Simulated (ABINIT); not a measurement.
# MgF2 (Sellaite): G0W0 with ABINIT, start to end

Aim: the G0W0 gap of MgF2 (Sellaite) on PBEsol, step by step.

Calculated with ABINIT 10.8.3; PBEsol and many-body steps on it, plane waves.

## (1) Set-up

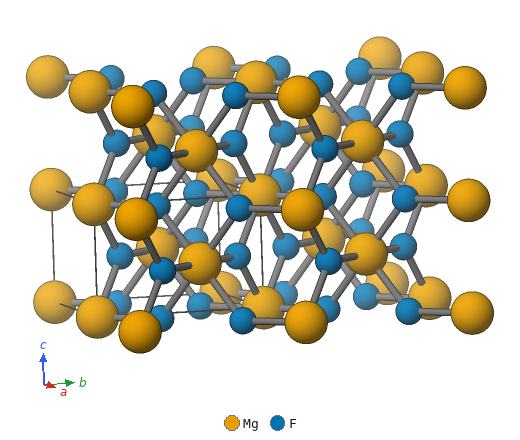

The starting structure, seen slightly off an axis (magnesium orange, fluorine blue). 2×2×2 cells are drawn. Some periodic images of atoms are drawn too.

The cell and positions come from the Crystallography Open Database and are kept as given unless a step says otherwise.

## (2) Ground state

This step: ABINIT 10.8.3; DFT, PBEsol, plane waves, norm-conserving pseudopotentials.

The ground-state density comes first.

File run.abi:

```
acell 3*1.0 Angstrom
rprim 
  4.625000000000 0.000000000000 0.000000000000
  0.000000000000 4.625000000000 0.000000000000
  0.000000000000 0.000000000000 3.052000000000
ntypat 2
znucl 12 9
natom 6
typat 1 1 2 2 2 2
xred 
  0.000000000000 0.000000000000 0.000000000000
  0.500000000000 0.500000000000 0.500000000000
  0.303000000000 0.303000000000 0.000000000000
  0.197000000000 0.803000000000 0.500000000000
  0.697000000000 0.697000000000 0.000000000000
  0.803000000000 0.197000000000 0.500000000000
pp_dirpath "pseudos"
pseudos "Mg.upf, F.upf"
ecut 38
ngkpt 4 4 6
nshiftk 1
shiftk 0 0 0
kptopt 1
chksymbreak 0
nband 31
occopt 1
tolvrs 1e-10
nstep 60
prtwf 0
optforces 0
optstress 0
indata_prefix "in"
outdata_prefix "out"
tmpdata_prefix "tmp"
```

Launch:

```console
> OMP_NUM_THREADS=1 mpirun -n 8 abinit run.abi > log
```

Numbers of over 12 decimals in the logs are rounded to 6 here.

What it wrote:

```text
.Version 10.8.3 of ABINIT. v10.8.2 released Aug 2026.

 Symmetries : space group P4_2/m n m (#136); Bravais tP (primitive tetrag.)
================================================================================
 Values of the parameters that define the memory need of the present run
     intxc =       0    ionmov =       0      iscf =       7    lmnmax =       5
     lnmax =       5     mgfft =      50  mpssoang =       3    mqgrid =    3001
     natom =       6  nloc_mem =       1    nspden =       1   nspinor =       1
    nsppol =       1      nsym =      16    n1xccc =    2501    ntypat =       2
    occopt =       1   xclevel =       2
-    mband =          31        mffmem =           1         mkmem =           3
       mpw =        4972          nfft =       90000          nkpt =          24
================================================================================
  Rough estimation (10% accuracy) of disk space for files :
================================================================================

--------------------------------------------------------------------------------
------------- Echo of variables that govern the present computation ------------
--------------------------------------------------------------------------------
 -outvars: echo values of preprocessed input variables --------
            acell      1.8897261259E+00  1.8897261259E+00  1.8897261259E+00 Bohr

      chksymbreak           0
             ecut      3.80000000E+01 Hartree
-          fftalg         312

              ixc     -116133
              kpt      0.00000000E+00  0.00000000E+00  0.00000000E+00
                       2.50000000E-01  0.00000000E+00  0.00000000E+00
                       5.00000000E-01  0.00000000E+00  0.00000000E+00
                       2.50000000E-01  2.50000000E-01  0.00000000E+00
                       5.00000000E-01  2.50000000E-01  0.00000000E+00
                       5.00000000E-01  5.00000000E-01  0.00000000E+00
                       0.00000000E+00  0.00000000E+00  1.66666667E-01
                       2.50000000E-01  0.00000000E+00  1.66666667E-01
                       5.00000000E-01  0.00000000E+00  1.66666667E-01
   [... 13 further rows ...]
                       5.00000000E-01  2.50000000E-01  5.00000000E-01
                       5.00000000E-01  5.00000000E-01  5.00000000E-01
         kptrlatt        4    0    0      0    4    0      0    0    6
          kptrlen      3.46046648E+01
P           mkmem           3
            natom           6
            nband          31
            ngfft          50      50      36
             nkpt          24
            nstep          60
             nsym          16
           ntypat           2
              occ      2.000000  2.000000  2.000000  2.000000  2.000000  2.000000
                       2.000000  2.000000  2.000000  2.000000  2.000000  2.000000
                       2.000000  2.000000  2.000000  2.000000  2.000000  2.000000
                       2.000000  2.000000  2.000000  2.000000  2.000000  2.000000
                       0.000000  0.000000  0.000000  0.000000  0.000000  0.000000
                       0.000000
        optforces           0
        optstress           0
            prtwf           0
            rprim      4.6250000000E+00  0.0000000000E+00  0.0000000000E+00
[...]
spgroup         136

           tolvrs      1.00000000E-10

             xred      0.0000000000E+00  0.0000000000E+00  0.0000000000E+00
[...]
znucl       12.00000    9.00000

================================================================================

 chkinp: Checking input parameters for consistency.

================================================================================
== DATASET  1 ==================================================================
-   mpi_nproc: 8, omp_nthreads: 1 (-1 if OMP is not activated)

--- !DatasetInfo
iteration_state: {dtset: 1, }
dimensions: {natom: 6, nkpt: 24, mband: 31, nsppol: 1, nspinor: 1, nspden: 1, mpw: 4972, }
cutoff_energies: {ecut:  38.0, pawecutdg:  -1.0, }
electrons: {nelect:   4.80000000E+01, charge:   0.00000000E+00, occopt:   1.00000000E+00, tsmear:   1.00000000E-02, }

 Real(R)+Recip(G) space primitive vectors, cartesian coordinates (Bohr,Bohr^-1):
 R(1)=  8.7399833  0.0000000  0.0000000  G(1)=  0.1144167  0.0000000  0.0000000
 R(2)=  0.0000000  8.7399833  0.0000000  G(2)=  0.0000000  0.1144167  0.0000000
 R(3)=  0.0000000  0.0000000  5.7674441  G(3)=  0.0000000  0.0000000  0.1733870
 Unit cell volume ucvol=  4.4055954E+02 bohr^3
 Angles (23,13,12)=  9.00000000E+01  9.00000000E+01  9.00000000E+01 degrees

 getcut: wavevector=  0.0000  0.0000  0.0000  ngfft=  50  50  36
         ecut(hartree)=     38.000   => boxcut(ratio)=   2.06159

--- Pseudopotential description ------------------------------------------------
- Mg Generated using ONCVPSP code by D. R. Hamann
- 12.00000  10.00000  180301                  znucl, zion, pspdat
12 -116133 1 -1 1510                          pspcod,pspxc,lmax,lloc,mmax
     nproj     2     2     0
  pspatm : epsatm=    9.18226799
         --- l  ekb(1:nproj) -->
[...]
pspatm: atomic psp has been read  and splines computed

- F Generated using ONCVPSP code by D. R. Hamann
-  9.00000   7.00000  180301                  znucl, zion, pspdat
12 -116133 2 -1 832                           pspcod,pspxc,lmax,lloc,mmax
     nproj     2     2     1
  pspatm : epsatm=    4.89824381
         --- l  ekb(1:nproj) -->
[...]
2   -2.394754
 pspatm: atomic psp has been read  and splines computed

   1.82196054E+03                                ecore*ucvol(ha*bohr**3)
--------------------------------------------------------------------------------

_setup2: Arith. and geom. avg. npw (full set) are    4929.677    4929.657

================================================================================

--- !BeginCycle
iteration_state: {dtset: 1, }
solver: {iscf: 7, nstep: 60, nline: 4, wfoptalg: 0, }
tolerances: {tolvrs: 1.00E-10, }

     iter   Etot(hartree)      deltaE(h)  residm     vres2
 ETOT  1  -217.05279172530    -2.171E+02 1.131E-01 3.431E+02
 ETOT  2  -217.15441615742    -1.016E-01 1.254E-02 2.737E+02
 ETOT  3  -217.28245709571    -1.280E-01 1.082E-02 3.598E+00
 ETOT  4  -217.28393817842    -1.481E-03 7.622E-04 3.411E-02
 ETOT  5  -217.28394347555    -5.297E-06 4.397E-04 4.358E-03
 ETOT  6  -217.28394392001    -4.445E-07 7.535E-04 1.590E-04
 ETOT  7  -217.28394393547    -1.546E-08 2.085E-04 6.427E-06
 ETOT  8  -217.28394393633    -8.585E-10 2.954E-04 1.554E-07
 ETOT  9  -217.28394393634    -1.285E-11 6.325E-05 9.663E-10
 ETOT 10  -217.28394393634     5.684E-13 8.436E-05 3.287E-11

 At SCF step   10       vres2   =  3.29E-11 < tolvrs=  1.00E-10 =>converged.

--- !ResultsGS
iteration_state: {dtset: 1, }
comment   : Summary of ground state results
lattice_vectors:
- [  8.7399833,   0.0000000,   0.0000000, ]
- [  0.0000000,   8.7399833,   0.0000000, ]
- [  0.0000000,   0.0000000,   5.7674441, ]
lattice_lengths: [   8.73998,    8.73998,    5.76744, ]
lattice_angles: [ 90.000,  90.000,  90.000, ] # degrees, (23, 13, 12)
lattice_volume:   4.4055954E+02
convergence: {deltae:  5.684E-13, res2:  3.287E-11, residm:  8.436E-05, diffor:  0.000E+00, }
etotal    :  -2.17283944E+02
entropy   :   0.00000000E+00
fermie    :  -7.56472150E-04
cartesian_stress_tensor: null
pressure_GPa: null
xred      :
- [  0.0000E+00,   0.0000E+00,   0.0000E+00, Mg]
- [  5.0000E-01,   5.0000E-01,   5.0000E-01, Mg]
- [  3.0300E-01,   3.0300E-01,   0.0000E+00,  F]
- [  1.9700E-01,   8.0300E-01,   5.0000E-01,  F]
- [  6.9700E-01,   6.9700E-01,   0.0000E+00,  F]
- [  8.0300E-01,   1.9700E-01,   5.0000E-01,  F]
cartesian_forces: null
force_length_stats: {min: null, max: null, mean: null, }

 Integrated electronic density in atomic spheres:
 ------------------------------------------------
 Atom  Sphere_radius  Integrated_density
[...]
================================================================================

 ----iterations are completed or convergence reached----

 Mean square residual over all n,k,spin=   17.454E-08; max=  84.360E-06
 reduced coordinates (array xred) for    6 atoms
[...]
0.500000000000      0.500000000000      0.500000000000
       0.303000000000      0.303000000000      0.000000000000
       0.197000000000      0.803000000000      0.500000000000
       0.697000000000      0.697000000000      0.000000000000
       0.803000000000      0.197000000000      0.500000000000
 rms dE/dt=  0.0000E+00; max dE/dt=  0.0000E+00; dE/dt below (all hartree)
    1       0.000000000000      0.000000000000      0.000000000000
    2       0.000000000000      0.000000000000      0.000000000000
    3       0.000000000000      0.000000000000      0.000000000000
    4       0.000000000000      0.000000000000      0.000000000000
    5       0.000000000000      0.000000000000      0.000000000000
    6       0.000000000000      0.000000000000      0.000000000000

 cartesian coordinates (angstrom) at end:
    1      0.000000     0.000000     0.000000
    2      2.312500     2.312500     1.526000
    3      1.401375     1.401375     0.000000
    4      0.911125     3.713875     1.526000
    5      3.223625     3.223625     0.000000
    6      3.713875     0.911125     1.526000
 length scales=  1.889726125908  1.889726125908  1.889726125908 bohr
              =  1.000000000000  1.000000000000  1.000000000000 angstroms
 prteigrs : about to open file out_EIG
 Fermi (or HOMO) energy (hartree) =  -0.00076   Average Vxc (hartree)=  -0.37418
 Eigenvalues (hartree) for nkpt=  24  k points:
 kpt#   1, nband= 31, wtk=  0.01042, kpt=  0.0000  0.0000  0.0000 (reduced coord)
  -2.59176   -2.59173   -1.37850   -1.37850   -1.37748   -1.37748   -1.37735   -1.37723
  -0.75688   -0.72571   -0.72571   -0.72328   -0.15222   -0.09346   -0.07847   -0.07847
  -0.07137   -0.07040   -0.04624   -0.04624   -0.02808   -0.01290   -0.01290   -0.00076
   0.25539    0.44341    0.44341    0.49949    0.52436    0.57445    0.58275
 prteigrs : prtvol=0 or 1, do not print more k-points.

--- !EnergyTerms
iteration_state     : {dtset: 1, }
comment             : Components of total free energy in Hartree
kinetic             :  1.32938434347011E+02
hartree             :  6.99577284094679E+01
xc                  : -3.75334404564175E+01
Ewald energy        : -1.24931702858674E+02
psp_core            :  4.13556033315455E+00
local_psp           : -2.14878648054129E+02
non_local_psp       : -4.69718756567539E+01
total_energy        : -2.17283943936341E+02
total_energy_eV     : -5.91259732350185E+03
band_energy         : -3.42808079579237E+01

== END DATASET(S) ==============================================================
================================================================================

 -outvars: echo values of variables after computation  --------
           etotal     -2.1728394394E+02
            nband          31
             nkpt          24
          spgroup         136
 [... the other variables as echoed above ...]

 Calculation completed.
```

Wall time 19 s (8 MPI ranks of Arm Neoverse V1, shared host); peak memory 0.64 GiB.

This step gave:

```yaml
total_energy: -5912.5973 eV
gap: 6.970 eV
k_of_the_valence_top: 0, 0, 0
k_of_the_conduction_bottom: 0, 0, 0
least_direct_gap: 6.970 eV
```

The gap is direct, at Γ.

(Continued in part 2 of 3.)

[Paths, hosts, dates, memory and timing lines, banners, echoed tables and standing remarks are left out of the program output.]

[Logs are printed without paths, hosts, clocks, repeated set-up lines and the standing remarks that a program may print on its own settings, such as how far it seeks lower states.]

[Runs of the session that timed out or met a known fault of the program may be left out.]

[Hosts, paths, dates, database ids (printed as entryN), source tags and the programs' standing remarks are cut or masked in the printed files.]

[G0W0 gaps are taken among the corrected bands and points alone; a level outside them can change the order at an edge.]

[Where the unnamed code stands beside ABINIT at settings called matched, ABINIT's density can come from a denser mesh and the files from another edition; pairs whose starting gaps differed by over 0.03 eV were left out, so agreement reads better than it is.]
